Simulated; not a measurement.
# N vacancy in Be₃N₂: how the atoms around it move

An N vacancy in Be₃N₂, a crystal with space group P6₃/mmc: neutral, in a supercell of 119 atoms whose total spin moment was set to 1 μB. The atoms were relaxed with PBEsol.

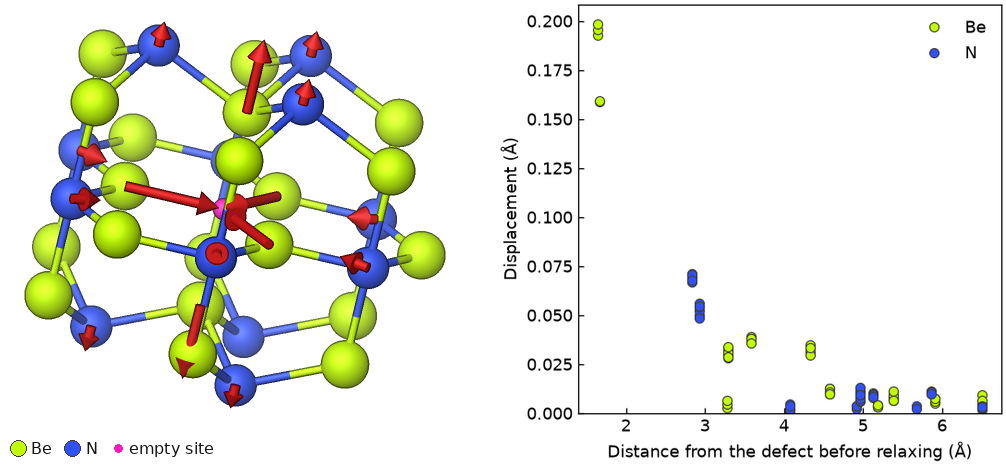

Left: the surroundings of the defect before relaxing, with arrows 8 times as long as the displacements. Right: how far each atom moves.

The nearest neighbours of the empty site are five Be. Some of them move toward it and others away: Be from 1.64–1.67 Å to 1.44–1.83 Å. The largest displacement is 0.20 Å; beyond 4.9 Å, half the shortest distance between a defect and its periodic image, no atom moves by more than 0.02 Å.

The run (relaxation of atoms, PBEsol, spin-polarised, Be72N47, 119 atoms, k-mesh 1×1×1, cutoff 420 eV) took 2.6 min on 4 threads of Arm Neoverse V2, shared host.
